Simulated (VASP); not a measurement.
**ZrO2 (Cubic zirconia) with and without spin-orbit coupling**

What does spin-orbit coupling change in ZrO2 (Cubic zirconia), and what does it cost? All runs use r2SCAN. The start is a cell from a database of measured crystal structures.

Program: VASP 6.6.1. Level of theory: r2SCAN; plane waves and PAW (Zr_sv, O), in the first sound run; inputs show where later runs differ. Results are calculated unless marked as measured.

The database entry behind the starting cell differs from later determinations by our own check (about 0.5 % short), so it need not match the best structure at ambient conditions.

### Step 1. Set-up

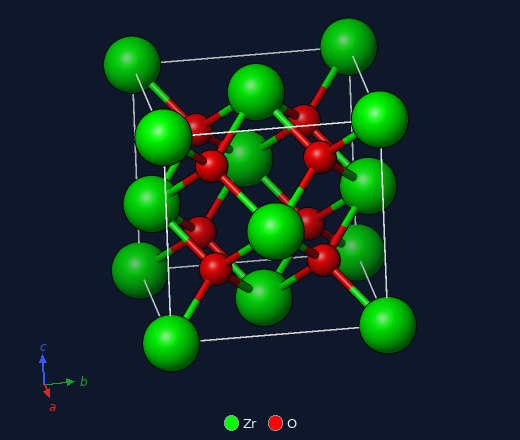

The cell as given, slightly off an axis (zirconium green, oxygen red). This picture shows the conventional cell, with its axes. Some periodic images of atoms are drawn too.

### Step 2. Reference run

A single point writes out density, ELF and potential. r2SCAN adds the kinetic-energy density, costs more than a GGA and is run with LASPH.

INCAR

```
SYSTEM = ZrO2
PREC = Accurate
ENCUT = 520
EDIFF = 1E-06
NELM = 100
ISMEAR = -1
SIGMA = 0.05
LREAL = .FALSE.
ALGO = Normal
METAGGA = R2SCAN
LASPH = .TRUE.
NBANDS = 18
LORBIT = 11
LWAVE = .FALSE.
LCHARG = .TRUE.
ISIF = 2
LELF = .TRUE.
LVHAR = .TRUE.
```

POSCAR

```
ZrO2
1.0
    0.0000000000      2.5350000000      2.5350000000
    2.5350000000      0.0000000000      2.5350000000
    2.5350000000      2.5350000000      0.0000000000
Zr O
1 2
Direct
    0.0000000000      0.0000000000      0.0000000000
    0.2500000000      0.2500000000      0.2500000000
    0.7500000000      0.7500000000      0.7500000000
```

KPOINTS

```
Automatic mesh
0
Gamma
7 7 7
0 0 0
```

PAW data sets: Zr_sv and O (PBE family, release 64).

The run is started by

```
> mpirun -np 4 vasp_std
```

What it wrote:

```text
[banner, memory and clock lines left out]
running    4 mpi-ranks, on    1 nodes
 distrk:  each k-point on    4 cores,    1 groups
 distr:  one band on    1 cores,    4 groups

 POSCAR found type information on POSCAR ZrO
 POSCAR found :  2 types and       3 ions
|                                                                             |
|               ----> ADVICE to this user running VASP <----                  |
|                                                                             |
|     You enforced a specific xc type in the INCAR file but a different       |
|     [... a line on the potential file left out ...]
|     I HOPE YOU KNOW WHAT YOU ARE DOING!                                     |
|                                                                             |

 LDA part: xc-table for (None), standard interpolation
|                                                                             |
|           W    W    AA    RRRRR   N    N  II  N    N   GGGG   !!!           |
|           W    W   A  A   R    R  NN   N  II  NN   N  G    G  !!!           |
|           W    W  A    A  R    R  N N  N  II  N N  N  G       !!!           |
|           W WW W  AAAAAA  RRRRR   N  N N  II  N  N N  G  GGG   !            |
|           WW  WW  A    A  R   R   N   NN  II  N   NN  G    G                |
|           W    W  A    A  R    R  N    N  II  N    N   GGGG   !!!           |
|                                                                             |
|     The number of bands has been changed from the values supplied in        |
|     The orbitals not found in the WAVECAR file will be initialized with     |
|     random numbers, which is usually adequate. For correlated               |
|     calculations, however, you should redo the groundstate calculation.     |
|     I found NBANDS = 18. Now, NBANDS = 20.                                  |
|                                                                             |

 POSCAR, INCAR and KPOINTS ok, starting setup
 FFT: planning ... GRIDC
 FFT: planning ... GRID_SOFT
 FFT: planning ... GRID
 WAVECAR not read
 entering main loop
       N       E                     dE             d eps       ncg     rms          rms(c)
DAV:   1     0.151063129781E+03    0.15106E+03   -0.14410E+04   800   0.125E+03
DAV:   2    -0.521040475424E+02   -0.20317E+03   -0.19698E+03   916   0.339E+02
DAV:   3    -0.616310294371E+02   -0.95270E+01   -0.94371E+01  1276   0.677E+01
DAV:   4    -0.618516967251E+02   -0.22067E+00   -0.21936E+00   988   0.841E+00
DAV:   5    -0.618556945477E+02   -0.39978E-02   -0.39976E-02   916   0.106E+00    0.256E+01
DAV:   6    -0.456528870399E+02    0.16203E+02   -0.13201E+01   996   0.348E+01    0.706E+00
DAV:   7    -0.458291516230E+02   -0.17626E+00   -0.13777E+00   904   0.891E+00    0.476E+00
DAV:   8    -0.458605350331E+02   -0.31383E-01   -0.34318E-01   852   0.444E+00    0.193E+00
DAV:   9    -0.458510515630E+02    0.94835E-02   -0.77560E-02   856   0.228E+00    0.605E-01
DAV:  10    -0.458508313870E+02    0.22018E-03   -0.10111E-02   904   0.982E-01    0.524E-01
DAV:  11    -0.458509130105E+02   -0.81623E-04   -0.20401E-03   904   0.432E-01    0.325E-02
DAV:  12    -0.458509145090E+02   -0.14985E-05   -0.10008E-04   948   0.865E-02    0.732E-02
DAV:  13    -0.458509148543E+02   -0.34531E-06   -0.29504E-05   880   0.574E-02    0.406E-03
DAV:  14    -0.458509147598E+02    0.94477E-07   -0.23044E-06   916   0.109E-02
   1 F= -.45850915E+02 E0= -.45850915E+02  d E =-.527278E-11
```

The job ended after 29 s (4 MPI ranks of AMD EPYC 7R43, shared host; peak memory 0.35 GiB; 1.8 min of CPU time).

Lines that name or quote the potential files are left out of all logs, and their timing lines are given in words.

OUTCAR, selected parts (step 2):

```text
ion  position               nearest neighbor table
   1  0.000  0.000  0.000-   3 2.20   3 2.20   3 2.20   2 2.20   3 2.20   2 2.20   2 2.20   2 2.20

  LATTYP: Found a face centered cubic cell.
 ALAT       =     5.0700000000

 Subroutine GETGRP returns: Found 48 space group operations
 (whereof 48 operations were pure point group operations)

The static configuration has the point symmetry O_h .

 Found     20 irreducible k-points:

   k-points           NKPTS =     20   k-points in BZ     NKDIM =     20   number of bands    NBANDS=     20

   dimension x,y,z NGX =    28 NGY =   28 NGZ =   28
   dimension x,y,z NGXF=    56 NGYF=   56 NGZF=   56

   ENCUT  =  520.0 eV  38.22 Ry    6.18 a.u.   6.67  6.67  6.67*2*pi/ulx,y,z

   NELECT =      24.0000    total number of electrons

 k-points in reciprocal lattice and weights: Automatic mesh
   0.00000000  0.00000000  0.00000000       0.003
   0.14285714  0.00000000  0.00000000       0.023
   0.28571429  0.00000000  0.00000000       0.023
   0.42857143  0.00000000  0.00000000       0.023
   0.14285714  0.14285714  0.00000000       0.017
   0.28571429  0.14285714  0.00000000       0.070
   0.42857143  0.14285714  0.00000000       0.070
  -0.42857143  0.14285714  0.00000000       0.070
  -0.28571429  0.14285714  0.00000000       0.070
[...]
-0.42857143  0.42857143  0.14285714       0.070
  -0.28571429  0.42857143  0.14285714       0.070

 average (electrostatic) potential at core
       1 -81.0379       2 -70.0471       3 -70.0471

 E-fermi :   8.1321

 k-point     1 :       0.0000    0.0000    0.0000
  band No.  band energies     occupation
    ...
      8       1.6598      2.00000
      9       1.6598      2.00000
     10       6.4952      2.00000
     11       6.4952      2.00000
     12       6.4952      2.00000
     13      10.9553      0.00000
     14      10.9553      0.00000
     15      14.3155      0.00000
     16      17.1707      0.00000
     17      17.1707      0.00000
    ...

 k-point     2 :       0.1429    0.0000    0.0000
  band No.  band energies     occupation
    ...
      8       1.8604      2.00000
      9       2.2123      2.00000
     10       6.0329      2.00000
     11       6.1557      2.00000
     12       6.1557      2.00000
     13      11.3011      0.00000
     14      11.3011      0.00000
     15      14.8410      0.00000
     16      16.5507      0.00000
     17      16.8658      0.00000
    ...

 k-point     3 :       0.2857    0.0000    0.0000
  band No.  band energies     occupation
    ...
      8       2.3201      2.00000
      9       3.4160      2.00000
     10       5.1886      2.00000
     11       5.6181      2.00000
     12       5.6181      2.00000
     13      11.6953      0.00000
     14      11.6953      0.00000
     15      14.2249      0.00000
     16      16.3822      0.00000
     17      16.3822      0.00000
    ...

  Total        0.6929105      0.6929105      0.6929105     -0.0000000      0.0000000      0.0000000
  in kB       34.0740551     34.0740551     34.0740551     -0.0000000      0.0000000      0.0000000
  external PRESSURE =      34.0740551 kB  Pullay stress =       0.0000000 kB

  energy-cutoff  :      520.00
  volume of cell :       32.58
      direct lattice vectors                 reciprocal lattice vectors
     0.000000000  2.535000000  2.535000000    -0.197238659  0.197238659  0.197238659
     2.535000000  0.000000000  2.535000000     0.197238659 -0.197238659  0.197238659
     2.535000000  2.535000000  0.000000000     0.197238659  0.197238659 -0.197238659

 POSITION                                       TOTAL-FORCE (eV/Angst)
 -----------------------------------------------------------------------------------
      0.00000      0.00000      0.00000         0.000000     -0.000000      0.000000
      1.26750      1.26750      1.26750        -0.000000      0.000000      0.000000
      3.80250      3.80250      3.80250        -0.000000     -0.000000     -0.000000
 -----------------------------------------------------------------------------------
    total drift:                                0.000000      0.000000      0.000000

  FREE ENERGIE OF THE ION-ELECTRON SYSTEM (eV)
  ---------------------------------------------------
  free  energy   TOTEN  =       -45.8509147598 eV

  energy  without entropy=      -45.8509147598  energy(sigma->0) =      -45.85091476

 total charge
# of ion       s       p       d       tot
------------------------------------------
    1        2.163   6.055   1.251   9.469
    2        1.570   3.577   0.000   5.147
    3        1.570   3.577   0.000   5.147
--------------------------------------------------
tot          5.304  13.208   1.251  19.763

[... 3 further parts left out ...]
```

The gap is read on the k-mesh alone, so it is an upper bound where the band edges lie off the mesh. The PAW data sets were made with PBE, which is usual practice but a small mismatch for other functionals. At this level the cell is under a pressure of 3.4 GPa, so at these settings it is away from equilibrium.

This step gave:

```
SCF cycles                     : 14
electrons                      : 24
bands                          : 20
irreducible k-points           : 20
symmetry operations            : 48
free energy (TOTEN)            : -45.85 eV
Fermi energy                   : 8.132 eV
pressure                       : 3.407 GPa
metallic                       : no
valence top at k               : -0.4286, 0.4286, 0
conduction bottom at k         : 0, 0, 0
least direct gap at k          : 0, 0, 0
gap on the k-mesh              : 3.999 eV
least direct gap on the k-mesh : 4.460 eV
```

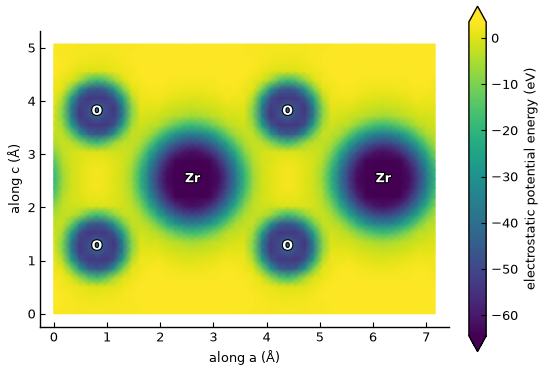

Electrostatic potential energy in the ac plane of a cell with a along [110], b along [-110] and c along [001] of the cube at fractional y = 0.000, with atoms of Zr and O within 0.2 Å of it. With pseudopotentials it is smooth inside the atoms' cores, unlike the true potential. The map starts off the cell's origin, so that atoms lie inside it.

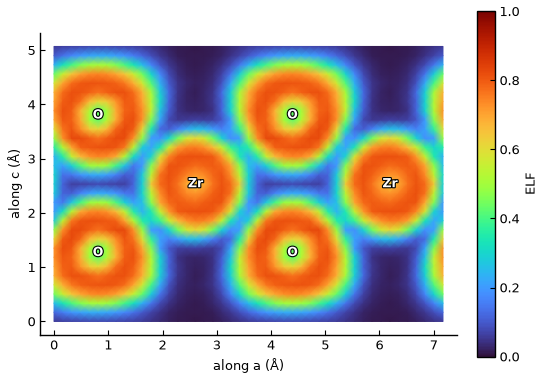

ELF in the ac plane of a cell with a along [110], b along [-110] and c along [001] of the cube at fractional y = 0.000, with atoms of Zr and O within 0.2 Å of it. It is the smooth field of the valence electrons, not physical close to the nuclei. The map starts off the cell's origin, so that atoms lie inside it.

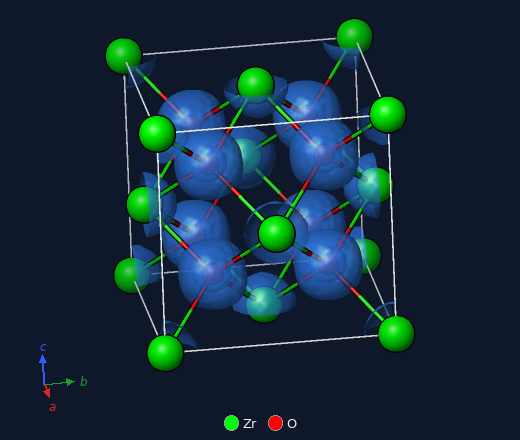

Surface of ELF = 0.75.

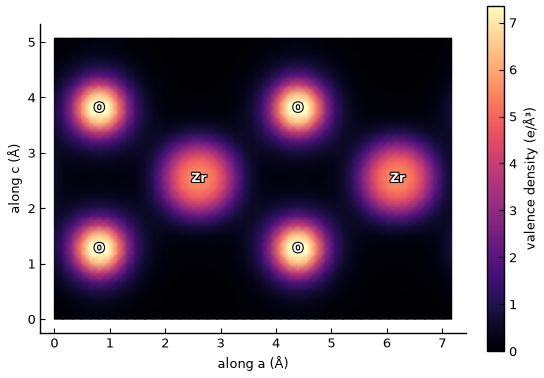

Valence density in the ac plane of a cell with a along [110], b along [-110] and c along [001] of the cube at fractional y = 0.000, with atoms of Zr and O within 0.2 Å of it. It is the smooth field of the valence electrons, not physical close to the nuclei. The map starts off the cell's origin, so that atoms lie inside it.

The pressure is 3.41 GPa and the largest force 0.000 eV/Å, so the cell is not at a minimum at these settings.

### Step 3. Band structure (r2SCAN)

The mesh alone shows little of the dispersion and can miss band extrema, so KPOINTS_OPT adds a path through the symmetry points after the self-consistent cycle.

INCAR, as its differences from that of step 2:

```diff
@@ -11,8 +11,6 @@
 LASPH = .TRUE.
-NBANDS = 18
+NBANDS = 25
 LORBIT = 11
 LWAVE = .FALSE.
-LCHARG = .TRUE.
-ISIF = 2
-LELF = .TRUE.
-LVHAR = .TRUE.
+LCHARG = .FALSE.
+KPAR = 4
```

POSCAR is that of step 2.

KPOINTS is that of step 2.

KPOINTS_OPT

```
Line mode
16
Line-mode
Reciprocal
  0.00000000   0.00000000   0.00000000 GAMMA
  0.50000000   0.00000000   0.50000000 X

  0.50000000   0.00000000   0.50000000 X
  0.50000000   0.25000000   0.75000000 W

  0.50000000   0.25000000   0.75000000 W
  0.37500000   0.37500000   0.75000000 K

  0.37500000   0.37500000   0.75000000 K
  0.00000000   0.00000000   0.00000000 GAMMA

  0.00000000   0.00000000   0.00000000 GAMMA
  0.50000000   0.50000000   0.50000000 L

  0.50000000   0.50000000   0.50000000 L
  0.62500000   0.25000000   0.62500000 U

  0.62500000   0.25000000   0.62500000 U
  0.50000000   0.25000000   0.75000000 W

  0.50000000   0.25000000   0.75000000 W
  0.50000000   0.50000000   0.50000000 L

  0.50000000   0.50000000   0.50000000 L
  0.37500000   0.37500000   0.75000000 K

  0.62500000   0.25000000   0.62500000 U
  0.50000000   0.00000000   0.50000000 X
```

The run is started by

```
> mpirun -np 4 vasp_std
```

What it wrote:

```text
[banner, memory and clock lines left out]
running    4 mpi-ranks, on    1 nodes
 distrk:  each k-point on    1 cores,    4 groups
 distr:  one band on    1 cores,    1 groups

 POSCAR found type information on POSCAR ZrO
 POSCAR found :  2 types and       3 ions
 [... a notice as in an earlier step ...]

 LDA part: xc-table for (None), standard interpolation
 POSCAR, INCAR and KPOINTS ok, starting setup
 FFT: planning ... GRIDC
 FFT: planning ... GRID_SOFT
 FFT: planning ... GRID
 WAVECAR not read
 entering main loop
       N       E                     dE             d eps       ncg     rms          rms(c)
DAV:   1     0.149442008940E+03    0.14944E+03   -0.13901E+04  1000   0.101E+03
DAV:   2    -0.537241790667E+02   -0.20317E+03   -0.19559E+03  1225   0.296E+02
DAV:   3    -0.617241549370E+02   -0.80000E+01   -0.78970E+01  1456   0.528E+01
DAV:   4    -0.618536427713E+02   -0.12949E+00   -0.12935E+00  1135   0.614E+00
DAV:   5    -0.618557348961E+02   -0.20921E-02   -0.20920E-02  1259   0.638E-01    0.256E+01
DAV:   6    -0.456434114850E+02    0.16212E+02   -0.10614E+01  1241   0.279E+01    0.713E+00
DAV:   7    -0.458328054823E+02   -0.18939E+00   -0.13832E+00  1170   0.745E+00    0.473E+00
DAV:   8    -0.458642836972E+02   -0.31478E-01   -0.31451E-01  1086   0.368E+00    0.195E+00
DAV:   9    -0.458512142346E+02    0.13069E-01   -0.71934E-02  1073   0.192E+00    0.628E-01
DAV:  10    -0.458504490076E+02    0.76523E-03   -0.74180E-03  1144   0.717E-01    0.385E-01
DAV:  11    -0.458509158921E+02   -0.46688E-03   -0.10433E-03  1138   0.265E-01    0.321E-02
DAV:  12    -0.458509138903E+02    0.20018E-05   -0.37038E-05  1217   0.427E-02    0.649E-02
DAV:  13    -0.458509145278E+02   -0.63755E-06   -0.26802E-05  1046   0.466E-02    0.229E-03
DAV:  14    -0.458509148243E+02   -0.29647E-06   -0.13412E-06  1120   0.862E-03
   1 F= -.45850915E+02 E0= -.45850915E+02  d E =-.659082E-10
 Start KPOINTS_OPT (optional k-point list driver)
k-point batch [1-20\160]
       N       E                     dE             ncg
DAV:   1     0.278843860649E+03   -0.11405E+05     1000
DAV:   2    -0.375389049561E+04   -0.40327E+04     1180
DAV:   3    -0.390384755795E+04   -0.14996E+03     1418
DAV:   4    -0.390616185032E+04   -0.23143E+01     1168
DAV:   5    -0.390618631486E+04   -0.24465E-01     1282
DAV:   6    -0.390618680368E+04   -0.48883E-03     1224
DAV:   7    -0.390618681583E+04   -0.12144E-04     1262
DAV:   8    -0.390618681618E+04   -0.34920E-06      960
[...]
k-point batch [141-160\160]
       N       E                     dE             ncg
DAV:   1     0.259391442909E+03   -0.19457E+05     1000
DAV:   2    -0.371563555360E+04   -0.39750E+04     1204
DAV:   3    -0.386906730855E+04   -0.15343E+03     1378
DAV:   4    -0.387150081366E+04   -0.24335E+01     1064
DAV:   5    -0.387155496012E+04   -0.54146E-01     1213
DAV:   6    -0.387155647876E+04   -0.15186E-02     1150
DAV:   7    -0.387155652656E+04   -0.47807E-04     1214
DAV:   8    -0.387155652814E+04   -0.15769E-05      886
DAV:   9    -0.387155652820E+04   -0.61931E-07      631
```

Run time: 1.9 min. Hardware: 4 MPI ranks; peak memory 0.56 GiB; 7.7 min of CPU time.

From OUTCAR (step 3):

```text
The static configuration has the point symmetry O_h .

 Found     20 irreducible k-points:

   k-points           NKPTS =     20   k-points in BZ     NKDIM =     20   number of bands    NBANDS=     25

   NELECT =      24.0000    total number of electrons

 E-fermi :   8.0000

 k-point     1 :       0.0000    0.0000    0.0000
  band No.  band energies     occupation
    ...
      8       1.6598      2.00000
      9       1.6598      2.00000
     10       6.4951      2.00000
     11       6.4951      2.00000
     12       6.4951      2.00000
     13      10.9554      0.00000
     14      10.9554      0.00000
     15      14.3155      0.00000
     16      17.1707      0.00000
     17      17.1707      0.00000
    ...

 k-point     2 :       0.1429    0.0000    0.0000
  band No.  band energies     occupation
    ...
      8       1.8603      2.00000
      9       2.2122      2.00000
     10       6.0329      2.00000
     11       6.1557      2.00000
     12       6.1557      2.00000
     13      11.3011      0.00000
     14      11.3011      0.00000
     15      14.8410      0.00000
     16      16.5507      0.00000
     17      16.8658      0.00000
    ...

  Total        0.6945762      0.6945762      0.6945762      0.0000000      0.0000000      0.0000000
  in kB       34.1559678     34.1559678     34.1559678      0.0000000      0.0000000      0.0000000
  external PRESSURE =      34.1559678 kB  Pullay stress =       0.0000000 kB

 POSITION                                       TOTAL-FORCE (eV/Angst)
 -----------------------------------------------------------------------------------
      0.00000      0.00000      0.00000        -0.000000      0.000000     -0.000000
      1.26750      1.26750      1.26750         0.000000     -0.000000      0.000000
      3.80250      3.80250      3.80250        -0.000000      0.000000     -0.000000
 -----------------------------------------------------------------------------------
    total drift:                                0.000000      0.000000      0.000000

  FREE ENERGIE OF THE ION-ELECTRON SYSTEM (eV)
  ---------------------------------------------------
  free  energy   TOTEN  =       -45.8509148243 eV

  energy  without entropy=      -45.8509148242  energy(sigma->0) =      -45.85091482

[... 8 parts as in an earlier step ...]

[... 5 further parts left out ...]
```

Numbers from this step:

```
bands                             : 25
Fermi energy                      : 8 eV
pressure                          : 3.416 GPa
least gap on mesh and path        : 3.907 eV
least direct gap on mesh and path : 4.319 eV
valence top at k                  : 0.5, 0, 0.5
least direct gap at k             : 0.5, 0, 0.5
```

The electronic bands at the labelled points (eV, zero at the valence-band top; v1 is the highest filled band, c1 the lowest empty one):

```csv
point,v4,v3,v2,v1,c1,c2,c3,c4
Γ,-5.39,-0.55,-0.55,-0.55,3.91,3.91,7.27,10.12
X,-3.24,-1.54,-1.54,0.00,4.32,5.32,6.49,7.92
W,-2.44,-2.44,-1.39,-0.22,4.96,5.16,6.94,6.94
K,-3.16,-2.26,-1.23,-0.35,4.54,5.32,6.82,7.35
Γ,-5.39,-0.55,-0.55,-0.55,3.91,3.91,7.27,10.12
L,-2.61,-2.51,-1.69,-1.69,4.54,4.54,6.73,9.17
U,-3.16,-2.26,-1.23,-0.35,4.54,5.32,6.82,7.35
W,-2.44,-2.44,-1.39,-0.22,4.96,5.16,6.94,6.94
L,-2.61,-2.51,-1.69,-1.69,4.54,4.54,6.73,9.17
K,-3.16,-2.26,-1.23,-0.35,4.54,5.32,6.82,7.35
jump to U,-3.16,-2.26,-1.23,-0.35,4.54,5.32,6.82,7.35
X,-3.24,-1.54,-1.54,0.00,4.32,5.32,6.49,7.92
```

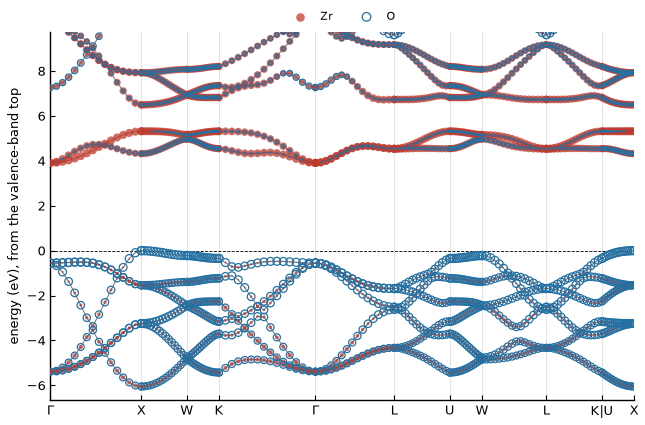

Electronic bands along the path; dots are coloured as in the legend, and their area grows with the weight.

The path lowers the gap by 0.09 eV against the mesh alone, so a band edge lies off the mesh.

On this path the gap is indirect, 3.91 eV, with the valence top at X and the conduction bottom at Γ. The least direct gap is 4.32 eV.

[end of part 1 of 4]

[Lines on the potential files, build, host, timing and source positions are cut from VASP's logs without a mark.]

[Logs are printed without paths, hosts, clocks, repeated set-up lines and the standing remarks that a program may print on its own settings, such as how far it seeks lower states.]

[Hosts, paths, dates, database ids (printed as entryN), source tags and the programs' standing remarks are cut or masked in the printed files.]

[A measured line is paired with the nearest computed mode of its activity, which favours agreement.]

[In band tables of VASP the shares of atoms and orbitals are scaled to a sum of 1 inside the atoms' spheres.]
